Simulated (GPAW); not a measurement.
**LiH: what the settings do to the optical spectrum**

Aim: to see which settings the spectrum of LiH depends on, and what each costs. The cell comes from an older database entry, whose edges can differ from later determinations, mostly by under a per cent.

Main program and level: GPAW 26.7.0; DFT, PBE, plane-wave PAW (GPAW data sets), scalar-relativistic, RPA, optical limit.

The database entry behind the starting cell differs from later determinations by our own check (the deuteride, about 0.2 % short), so it need not match the best structure at ambient conditions.

## 1. The starting structure

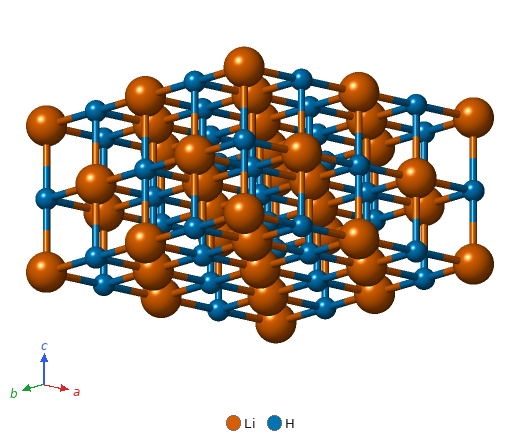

The starting structure, seen from a free direction (lithium orange, hydrogen blue). 2×2×1 cells are drawn. This picture shows the conventional cell, with its axes. Some periodic images of atoms are drawn too.

## 2. Ground state

The self-consistent density comes first; it also tells whether there is a gap, which decides the occupations and the need for a Drude term.

This step: DFT, PBE, plane-wave PAW (GPAW data sets), scalar-relativistic, ground state (GPAW 26.7.0).

gs.py reads:

```python
from ase import Atoms
from ase.dft.bandgap import bandgap
from gpaw import GPAW, PW, FermiDirac

atoms = Atoms(['Li', 'H'],
              cell=[[0.000000000000, 2.036750000000, 2.036750000000],
                    [2.036750000000, 0.000000000000, 2.036750000000],
                    [2.036750000000, 2.036750000000, 0.000000000000]],
              scaled_positions=[[0.000000000000, 0.000000000000, 0.000000000000],
                                [0.500000000000, 0.500000000000, 0.500000000000]],
              pbc=[True, True, True])
atoms.calc = GPAW(mode=PW(500), xc='PBE', kpts={'size': (9, 9, 9), 'gamma': True},
                  occupations=FermiDirac(0.05), maxiter=150, txt='gs.txt')
print('energy (eV)', atoms.get_potential_energy())
print('Fermi level (eV)', atoms.calc.get_fermi_level())
print('valence electrons', atoms.calc.get_number_of_electrons())
print('gap (eV)', bandgap(atoms.calc, output=None)[0])
print('direct gap (eV)', bandgap(atoms.calc, direct=True, output=None)[0])
atoms.calc.write('gs.gpw')
```

Launch:

```console
OMP_NUM_THREADS=1 python gs.py
```

Numbers of over 12 decimals in the logs are rounded to 6 here.

Log:

```text
__  _  _
 | _ |_)|_||  |
 |__||  | ||/\| - 26.7.0

Versions:
  Python: 3.12.14
  ASE:    3.29.0
  Numpy:  2.5.5
  Scipy:  1.18.1
  Libxc:  7.0.0

Input parameters:
  mode=PW(ecut=500.0),
  kpts=MonkhorstPack(size=(9, 9, 9), gamma=True),
  maxiter=150,
  occupations=Occupations(name='fermi-dirac', width=0.05, fixmagmom=False),
  xc=XC(name='PBE')

Diagonalizing LCAO Hamiltonian
Converting LCAO to pw mode

[...]
|          1 |        15.091 |     0.000 |
|          2 |        17.137 |     0.000 |
|          3 |        17.137 |     0.000 |
|          4 |        17.137 |     0.000 |

Gap: 3.280 eV
Transition (v -> c):
  (s=0, k=29, n=0, [0.44, 0.44, -0.11]) -> (s=0, k=29, n=1, [0.44, 0.44, -0.11])
No difference between direct/indirect transitions

--- standard output ---
energy (eV) -6.097055
Fermi level (eV) 0.595337
valence electrons 2.0
gap (eV) 3.280426
direct gap (eV) 3.280426
[key lines of the parts left out:]
Converged in 8 steps
Free energy:      -6.097055
dipole moment: (-2.336718, -2.336718, -2.336718)  # |e|*Ang
```

Elapsed: 2.4 s, on 1 thread of Arm Neoverse V2, shared host; peak memory 0.11 GiB.

Read-outs, printed or worked out from the files:

* energy: -6.097 eV
* Fermi energy: 0.5953 eV
* gap on the k-mesh: 3.280 eV
* direct gap on the mesh: 3.280 eV
* electrons: 2

There is a gap, 3.28 eV on this mesh (points off the mesh can give less), so no carriers' term is needed.

## 3. Bands for the response

At the fixed density, many empty bands are solved on the mesh of the response, since the spectrum sums over them.

This step: DFT, PBE, plane-wave PAW (GPAW data sets), scalar-relativistic, bands at fixed density (GPAW 26.7.0).

nscf.py reads:

```python
from ase.dft.bandgap import bandgap
from gpaw import GPAW, FermiDirac

calc = GPAW('gs.gpw').fixed_density(kpts={'size': (15, 15, 15), 'gamma': True}, nbands=19, convergence={'bands': 13},
                                    occupations=FermiDirac(0.001), txt='nscf.txt')
print('gap (eV)', bandgap(calc, output=None)[0])
print('direct gap (eV)', bandgap(calc, direct=True, output=None)[0])
print('top band over the Fermi level (eV)', min(calc.get_eigenvalues(kpt=k)[12] for k in range(len(calc.get_ibz_k_points()))) - calc.get_fermi_level())
calc.write('full.gpw', mode='all')
```

Launch:

```console
OMP_NUM_THREADS=1 python nscf.py
```

Log:

```text
Diagonalizing LCAO Hamiltonian
Converting LCAO to pw mode
convergence criteria:
- Maximum integral of absolute [eigenst]ate change: 4e-08 eV^2 / valence electron
maximum number of iterations: 150

SCF iterations
|iter     |      energy | eigst |  dens |
|iter:   1||             | +3.74 |       |
|iter:   2||             | +1.82 |       |
|iter:   3||             | -1.06 |       |
|iter:   4||             | -3.11 |       |
|iter:   5||             | -5.43 |       |
|iter:   6||             | -6.76 |       |
|iter:   7||             | -7.67c|       |
SCF steps: 7
  __  _  _
 | _ |_)|_||  |
 |__||  | ||/\| - 26.7.0

Versions:
  Python: 3.12.14
  ASE:    3.29.0
  Numpy:  2.5.5
  Scipy:  1.18.1
  Libxc:  7.0.0

Input parameters:
  mode=PW(ecut=500.0),
  convergence={'bands': 13},
  gpts=array([15, 15, 15]),
  kpts=MonkhorstPack(size=(15, 15, 15), gamma=True),
  maxiter=150,
  nbands=19,
  occupations=Occupations(name='fermi-dirac', width=0.001, fixmagmom=False),
  parallel={},
  xc=XC(name='PBE')

--- standard output ---
gap (eV) 3.097547
direct gap (eV) 3.097547
top band over the Fermi level (eV) 29.519884
```

Wall time 10 s (1 thread); peak memory 0.14 GiB.

Numbers from this step:

```
gap on the k-mesh      : 3.098 eV
direct gap on the mesh : 3.098 eV
```

## 4. Dielectric function, RPA

Transitions between filled and empty bands, summed over the zone, give the optical response, so mesh, band count and broadening shape it.

The induced potential is part of this response.

This step: DFT, PBE, plane-wave PAW (GPAW data sets), scalar-relativistic, RPA, optical limit (GPAW 26.7.0).

df.py reads:

```python
from gpaw.response.df import DielectricFunction

df = DielectricFunction('full.gpw', frequencies={'type': 'nonlinear', 'domega0': 0.03, 'omega2': 8},
                        ecut=60,
                        eta=0.1,
                        nbands=13,
                        txt='df.txt')
for direction in ['x']:
    df.get_dielectric_function(xc='RPA', direction=direction, filename=f'df_{direction}.csv')
```

Launch:

```console
OMP_NUM_THREADS=1 python df.py
```

Log:

```text
Using integrator: PointIntegrator
NonLinearFrequencyDescriptor(from 0.000 to 52.232 eV, 471 points)
Nonperiodic BCs:  [False False False]
Using integrator: PointIntegrator
NonLinearFrequencyDescriptor(from 0.000 to 52.232 eV, 471 points)
Nonperiodic BCs:  [False False False]

Calculating chi0 body with:
    Ground state adapter containing:
    Number of spins: 1
    Number of kpoints: 3375
    Number of irreducible kpoints: 120
    Number of completely occupied states: 1
    Number of partially occupied states: 1

    Linear response parametrization:
    q_c: [0.0, 0.0, 0.0]
[...]
Calculating chi0 optical extensions with:
    Ground state adapter containing:
    Number of spins: 1
    Number of kpoints: 3375
    Number of irreducible kpoints: 120
    Number of completely occupied states: 1
    Number of partially occupied states: 1

    Linear response parametrization:
    Number of frequency points: 471
    Planewave cutoff: 60.0
    Number of bands: 13
    Number of planewaves: 15
    Broadening (eta): 0.1
Integrating chi0 head and wings.

Symmetries of q_c:
    Direct symmetries (Uq -> q): 48
    Indirect symmetries (TUq -> q): 0
In total 48 allowed symmetries.

120 groups of equivalent kpoints. 96.444444% reduction.

Integral kind: spectral function wings
```

Run time: 2.1 s. Hardware: 1 thread; peak memory 0.14 GiB.

This step gave:

| Property | Result |
| --- | --- |
| electronic dielectric constant ε∞, mean over x, y and z (by symmetry where fewer were run) | 3.878 |
| main peak of Im epsilon, first axis | 7.246 eV |
| centre of weight of the strongest loss peak in the window | 15.22 eV |

The Im ε, E ∥ x has structure finer than the step of the table below, so its rows give means over 2 eV, whole bins alone (the curve runs from 0 to 21.9 eV). Peaks (eV: height): 3.5: 3.89, 4.3: 4.19, 5.2: 4.82, 6.1: 4.89, 6.4: 5.48, 7.3: 6.21, 8.1: 5.10.

Values under the direct gap are tails of Lorentzian lines. Im ε, E ∥ x against photon energy; means over each step:

| photon energy (eV) | Im ε, E ∥ x |
| --- | --- |
| 2 | 0.154 |
| 4 | 2.87 |
| 6 | 3.98 |
| 8 | 3.76 |
| 10 | 1.41 |
| 12 | 0.990 |
| 14 | 0.584 |
| 16 | 0.300 |
| 18 | 0.185 |
| 20 | 0.0944 |

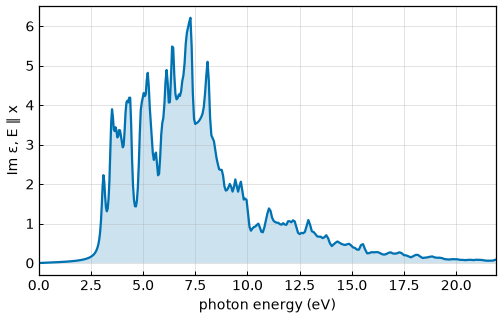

Im ε, E ∥ x against photon energy.

## 5. ALDA kernel

The adiabatic LDA kernel adds short-range exchange and correlation to the response; in crystals it binds no excitons.

This step: DFT, PBE, plane-wave PAW (GPAW data sets), scalar-relativistic, linear-response TDDFT with the ALDA kernel, optical limit (GPAW 26.7.0).

Changes to df.py since step 4:

```diff
@@ -8,2 +8,2 @@
 for direction in ['x']:
-    df.get_dielectric_function(xc='RPA', direction=direction, filename=f'df_{direction}.csv')
+    df.get_dielectric_function(xc='ALDA', direction=direction, filename=f'df_{direction}.csv')
```

Launch:

```console
OMP_NUM_THREADS=1 python df.py
```

Log:

```text
Using integrator: PointIntegrator
NonLinearFrequencyDescriptor(from 0.000 to 52.232 eV, 471 points)
Nonperiodic BCs:  [False False False]
Using integrator: PointIntegrator
NonLinearFrequencyDescriptor(from 0.000 to 52.232 eV, 471 points)
Nonperiodic BCs:  [False False False]

Calculating chi0 body with:
    Ground state adapter containing:
    Number of spins: 1
    Number of kpoints: 3375
    Number of irreducible kpoints: 120
    Number of completely occupied states: 1
    Number of partially occupied states: 1

    Linear response parametrization:
    q_c: [0.0, 0.0, 0.0]
[...]
Calculating chi0 optical extensions with:
    Ground state adapter containing:
    Number of spins: 1
    Number of kpoints: 3375
    Number of irreducible kpoints: 120
    Number of completely occupied states: 1
    Number of partially occupied states: 1

    Linear response parametrization:
    Number of frequency points: 471
    Planewave cutoff: 60.0
    Number of bands: 13
    Number of planewaves: 15
    Broadening (eta): 0.1
Integrating chi0 head and wings.

Symmetries of q_c:
    Direct symmetries (Uq -> q): 48
    Indirect symmetries (TUq -> q): 0
In total 48 allowed symmetries.

120 groups of equivalent kpoints. 96.444444% reduction.

Integral kind: spectral function wings
```

Wall time 2 s (1 thread); peak memory 0.16 GiB.

Numbers from this step:

| Item | Value |
| --- | --- |
| electronic dielectric constant ε∞, mean over x, y and z (by symmetry where fewer were run) | 4.197 |
| main peak of Im epsilon, first axis | 6.394 eV |
| centre of weight of the strongest loss peak in the window | 14.99 eV |

The Im ε has structure finer than the step of the table below, so its rows give means over 1 eV, whole bins alone (the curve runs from 0 to 21.9 eV). Peaks (eV: height): base run 3.5: 3.89, 4.3: 4.19, 5.2: 4.82, 6.1: 4.89, 6.4: 5.48, 7.3: 6.21, 8.1: 5.10; ALDA kernel 3.5: 4.48, 4.3: 4.79, 5.2: 5.58, 6.1: 5.97, 6.4: 6.77, 7.1: 6.71, 8.0: 5.07.

The runs together. Im ε against photon energy; means over each step:

| photon energy (eV) | base run | ALDA kernel |
| --- | --- | --- |
| 1 | 0.0244 | 0.0280 |
| 2 | 0.0819 | 0.0939 |
| 3 | 1.21 | 1.39 |
| 4 | 3.47 | 3.99 |
| 5 | 3.26 | 3.88 |
| 6 | 3.76 | 4.60 |
| 7 | 4.84 | 5.44 |
| 8 | 3.76 | 3.87 |
| 9 | 2.10 | 2.04 |
| 10 | 1.37 | 1.26 |
| 11 | 1.05 | 1.07 |
| 12 | 0.979 | 0.919 |
| 13 | 0.806 | 0.703 |
| 14 | 0.560 | 0.453 |
| 15 | 0.428 | 0.342 |
| 16 | 0.285 | 0.220 |
| 17 | 0.244 | 0.199 |
| 18 | 0.172 | 0.139 |
| 19 | 0.137 | 0.114 |
| 20 | 0.0878 | 0.0754 |
| 21 | 0.0754 | 0.0660 |

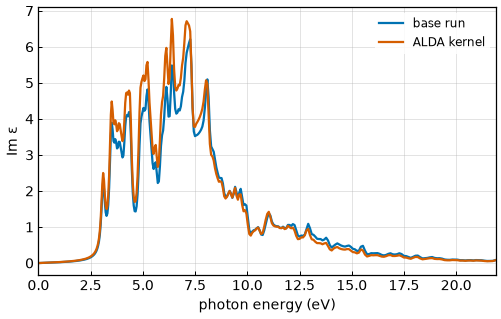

Im ε against photon energy.

ε∞ goes from 3.88 to 4.20, the main peak, at 7.25 eV before, now lies at 6.39 eV (another peak of like height takes the lead) and the centre of weight of the strongest loss peak goes from 15.2 to 15.0 eV, at about the same cost with the bands' step included (this step alone took 2 s, against 2.1 s).

## 6. Outcome

```yaml
electronic_dielectric_constant_eps_infinity_mean_over_x_y_and_z_by_symmetry_where_fewer_were_run_rpa: 3.88
main_peak_of_im_epsilon_first_axis: 7.25 eV
centre_of_weight_of_the_strongest_loss_peak_in_the_window_first_axis: 15.2 eV
```

What this shows: ε∞ moves in “ALDA kernel” (+8 %). On the mesh the gap is 3.10 eV and the least direct gap 3.10 eV. In the base spectrum excitons and phonon-assisted transitions are missing; PBE gaps are as a rule too small, which pulls the onset down and ε∞ up. The sum runs over mesh points, so small or evenly spaced maxima can still be ripples of the mesh.

[Machine, clock and banner lines and Python warnings are left out of the logs.]

[Logs are printed without paths, hosts, clocks, repeated set-up lines and the standing remarks that a program may print on its own settings, such as how far it seeks lower states.]

[Hosts, paths, dates, database ids (printed as entryN), source tags and the programs' standing remarks are cut or masked in the printed files.]
